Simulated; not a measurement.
# Bands by layer and vacuum level of bilayer AlClO, part 4 of 4

Wanted: the bands by layer, the work function or ionisation potential, and valence spectra of bilayer AlClO.

DFT, LDA, plane-wave PAW, default files, scalar-relativistic.

So far, gap on the k-mesh (eV): step 2 (the crystal that the slab is cut from) 3.29.

## Step 5: A slab without images along the normal

Cutting the Coulomb interaction along the normal removes the images by another route.

input.yaml

```yaml
crystal:
  lattice:
    - [3.61, 0.0, 0.0]
    - [0.0, 3.62, 0.0]
    - [0.0, 0.0, 27.272]
  atoms:
    - { symbol: Cl, position: [0.5, 0.5, 0.7112121132] }
    - { symbol: Al, position: [0.0, 0.5, 0.6542661722] }
    - { symbol: O, position: [0.0, 0.0, 0.6394621405] }
    - { symbol: O, position: [0.5, 0.5, 0.6102856158] }
    - { symbol: Al, position: [0.5, 0.0, 0.5954831023] }
    - { symbol: Cl, position: [0.0, 0.0, 0.539024555] }
    - { symbol: Cl, position: [0.5, 0.5, 0.460975445] }
    - { symbol: Al, position: [0.0, 0.5, 0.4045168977] }
    - { symbol: O, position: [0.0, 0.0, 0.3897143842] }
    - { symbol: O, position: [0.5, 0.5, 0.3605378595] }
    - { symbol: Al, position: [0.5, 0.0, 0.3457338278] }
    - { symbol: Cl, position: [0.0, 0.0, 0.2887878868] }
  periodic: [true, true, false]
kpoints:
  mp_grid: { grid: [8, 8, 1] }
scf:
  occupations: { method: fermi_dirac, width: 0.02 }
  n_extra_bands: 12
hamiltonian:
  xc: lda
  pseudopotentials: { kind: paw }
output:
  forces: true
  write_potential: true
  volumetric_format: []
  dos:
    projected: true
    de: 0.05
    e_range: [-30, 12]
    method: { smearing: { sigma: 0.12, scheme: gaussian } }
```

Started as:

```bash
$ dft run input.yaml --threads 4 --pin off --max-ram 8192MiB --backend cpu --events-out ev --progress --plain --runs-dir out
```

Numbers of over 12 decimals in the logs are rounded to 6 here.

Log:

```text
Warning: crystal.periodic: the lattice vector that does not repeat stood 0.000° off the slab's normal, 27.272 Å along it as the deck builds it. The run solves the slab on a vector along the normal, 46.841 Å long, with every atom where it was (on the deck's vector they left 15.75 Å outside them, and the widest stretch free of ions among them is 2.13 Å). A fractional position that the run reports is one of the run's ce [...]
crystal.periodic: the lattice vector that does not repeat stood 0.000° off the slab's normal, 27.272 Å along it as the deck builds it. The run solves the slab on a vector along the normal, 46.841 Å long, with every atom where it was (on the deck's vector they left 15.75 Å outside them, and the widest stretch free of ions among them is 2.13 Å). A fractional position that the run reports is one of the run's cell, which [...]
[...]
Crystal: 12 atoms, lattice volume = 612.124 Å³
Basis set: ecut = 420 eV, 11877 PW (Γ)
Bands: 44, of which v1, the nominal top of the filled ones, is band 32 counted from 1 (31 counted from 0)
Symmetry: 8 space group operations
[...]
k-points: 25 of 64
[...]
SCF iter   1: F=—  HF=-8465.921364 eV  |F-HF|=—  |Δ(HF+E_count)|=         —  Δρ=5.68e-3  dr2=1.87e-1  ethr=1.77e-3  ⟨swp⟩=14.5  Hψ=8779  notcnv=0  defer=7
[...]
SCF iter   8: F=-8465.866066 eV  HF=-8465.866066 eV  |F-HF|=1.46e-8  |Δ(HF+E_count)|=   2.59e-8  Δρ=2.05e-6  dr2=2.32e-8  ethr=1.56e-10  ⟨swp⟩=30.6  Hψ=13399  notcnv=0
SCF 1 converged in 8 iterations: F = -8465.866066 eV  dr2 = 2.32e-8
[...]
SCF converged after 8 iterations
Free energy (F): -8465.866066 eV
[...]
Internal energy: -8465.866066 eV  (E = F + TS)
E sigma→0 (E₀):  -8465.866066 eV
Fermi energy:    -5.908828 eV
[...]
--- Forces (eV/Å), atoms counted from 1 ---
  atom   1  Cl     0.00000000     0.00000000     0.07983371
  atom   2  Al     0.00000000     0.00000000     0.06115587
  atom   3  O      0.00000000     0.00000000     0.00587070
  atom   4  O      0.00000000     0.00000000     0.01742985
  atom   5  Al     0.00000000     0.00000000     0.01819438
  atom   6  Cl     0.00000000     0.00000000    -0.01154763
  atom   7  Cl     0.00000000     0.00000000     0.01154763
  atom   8  Al     0.00000000     0.00000000    -0.01819438
  atom   9  O      0.00000000     0.00000000    -0.01742985
  atom  10  O      0.00000000     0.00000000    -0.00587070
  atom  11  Al     0.00000000     0.00000000    -0.06115587
  atom  12  Cl     0.00000000     0.00000000    -0.07983371
  max |Σ_I F_I| component: 2.78e-17 eV/Å
--- Band table (eV; the first three rows and the last of 25) ---
  k-point 0: bands = [... 28 lower, -8.3134, -8.2980, -8.0184, -8.0004, -3.8928, -3.5453, -3.3244, -3.2549, ... 8 higher]
  k-point 1: bands = [... 28 lower, -8.5984, -8.5411, -7.9753, -7.9709, -3.5424, -3.2963, -3.1076, -3.0213, ... 8 higher]
  k-point 2: bands = [... 28 lower, -8.8886, -8.7547, -8.0809, -7.9681, -2.8006, -2.7191, -2.6465, -2.5517, ... 8 higher]
  k-point 24: bands = [... 28 lower, -8.8670, -8.8670, -8.6386, -8.6386, -1.0290, -1.0290, -0.8863, -0.8863, ... 8 higher]
  ° read free of the cell's end (the report's vacuum.weakly_bound_levels)
```

It took 15 s on 4 threads of AMD EPYC 7B13 (Zen 3), shared host; peak memory 1.4 GiB; 57 s of CPU time.

This step gave:

```yaml
free_energy: -8465.8661 eV
fermi_energy: -5.909 eV
```

This run's widths, added to any smearing of the DOS itself: Gaussian 0.1 eV, Lorentzian 0.1 eV plus 0.05 an eV of depth. Table of intensity by binding energy, zero at the valence-band maximum; values in % of the maximum within 13 eV:

| binding energy (eV) | 21.2 eV | 100 eV | 1486.7 eV | 9251.7 eV |
| --- | --- | --- | --- | --- |
| 0 | 36.6 | 33.8 | 23.8 | 3.51 |
| 2 | 79.5 | 94.8 | 43.9 | 7.75 |
| 4 | 33.5 | 47.8 | 22.3 | 8.09 |
| 6 | 14.4 | 26.5 | 11.1 | 6.43 |
| 8 | 0.806 | 1.68 | 1.67 | 1.25 |
| 10 | 0.270 | 1.24 | 2.79 | 2.50 |
| 12 | - | 4.47 | 14.2 | 13.9 |
| 14 | - | 14.1 | 52.0 | 51.9 |
| 16 | - | 11.0 | 22.6 | 12.8 |
| 18 | - | 16.8 | 32.9 | 16.9 |
| 20 | - | 1.70 | 3.45 | 1.99 |

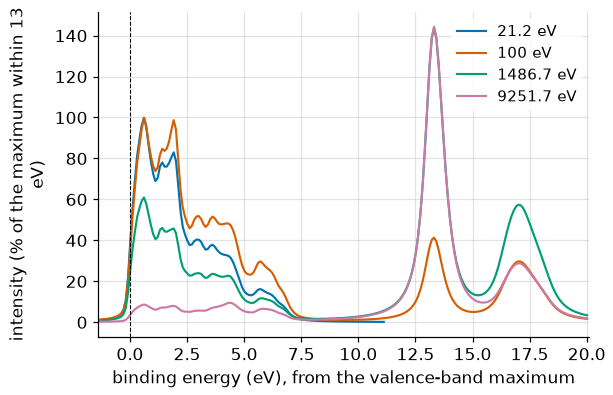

Intensity against binding energy.

The planar mean, electrostatic potential oscillates, so the rows of the table below give means over windows of 5 Å about each position, cut where the curve ends. Its maxima inside the range that stand out by 2 % of the span (Å: eV): 8.6: 0.913, 11.9: 0.710, 13.6: 6.06, 15.5: 0.752, 18.6: 0.904. Its minima: 7.9: -2.20, 10.2: -6.32, 12.4: -2.23, 14.8: -2.28, 17.0: -6.31, 19.3: -2.21.

From the valence-band maximum. The planar mean, electrostatic potential by z; means over each step:

| z (Å) | planar mean, electrostatic potential (eV) |
| --- | --- |
| 0 | 7.97 |
| 5 | 7.40 |
| 10 | -2.28 |
| 15 | -0.820 |
| 20 | 3.16 |
| 25 | 7.97 |
| 30 | 7.97 |
| 35 | 7.97 |
| 40 | 7.97 |
| 45 | 7.97 |

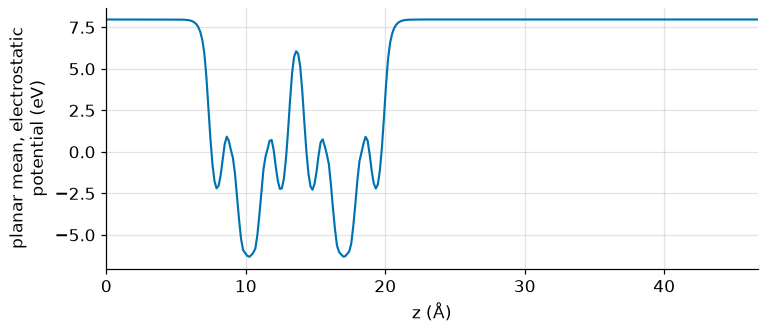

Planar mean, electrostatic potential, plotted against z.

Spectra as before, but with a recipe of its own (widths, and in some runs the light), which changes peak heights and what is resolved: Gaussian 0.1 eV, Lorentzian 0.1 eV plus 0.05 times the binding energy, linear light, analyser at 0°, emission 60° from the normal, Fermi edge at 300 K; some photon energies differ too.

Side by side:

| quantity | this run | base run | difference |
| --- | --- | --- | --- |
| ionisation potential, upper face (eV) | 7.968 | 7.9679 | 1.0e-4 |
| upper vacuum level less the lowest empty level (Kohn–Sham affinity) (eV) | 3.8927 | 3.8926 | 1.0e-4 |
| gap on the k-mesh (eV) | 4.0753 | 4.0753 | -2.2e-5 |

The ionisation potential, upper vacuum level less the lowest empty level (Kohn–Sham affinity) and gap on the k-mesh move by 0.00 eV at most against the base run, so this change doesn't matter for them.

## Step 6: What came out

```yaml
ionisation_potential: 7.97 eV
electron_affinity_kohn_sham: 3.89 eV
```

**Reading.** The valence top of bilayer AlClO lies 7.97 eV below the vacuum and the lowest empty level 3.89 eV. The gap on the path is indirect, from a point between Γ and Y to Γ. The scalar-relativistic gap is 0.79 eV wider than in the crystal as given, the usual direction, since the bands that disperse along the stacking narrow in few sheets; relaxation of the sheet may add to it. At 21.2 eV the valence spectrum has its highest listed peaks within 10.8 eV at 0.6 eV (Cl 3p), 1.4 eV (Cl 3p), 1.9 eV (Cl 3p), 3.0 eV (O 2p) and 3.6 eV (O 2p). At 1486.7 eV the valence spectrum has its highest listed peaks within 13 eV at 0.6 eV (Cl 3p), 1.4 eV (Cl 3p), 1.9 eV (Cl 3p), 3.0 eV (Cl 3p) and 3.6 eV (Cl 3p), and the deeper Cl 3s line at 13.3 eV is higher still. The shell named is the one with most of the intensity, cross sections included, not always the one with most states there. In the main run, from 1486.7 eV towards hard X-rays the Cl 3s share grows by 21 points, as its cross section falls more slowly with photon energy than those of the shells it gains on. With Coulomb interaction cut along the normal, the ionisation potential stays within 0.02 eV. The in-plane lattice is the parent's, not this functional's own, and band edges are sensitive to such strain. The affinity uses the Kohn–Sham gap, which is too small, so the true affinity is lower and the true ionisation potential usually higher.

[Logs are printed without paths, hosts, clocks, repeated set-up lines and the standing remarks that a program may print on its own settings, such as how far it seeks lower states.]

[Hosts, paths, dates, database ids (printed as entryN), source tags and the programs' standing remarks are cut or masked in the printed files.]

[Maps of the electrostatic potential energy from the program leave out the sawtooth potential of an applied field or a dipole correction, so their vacuum need not be flat; work functions include it.]
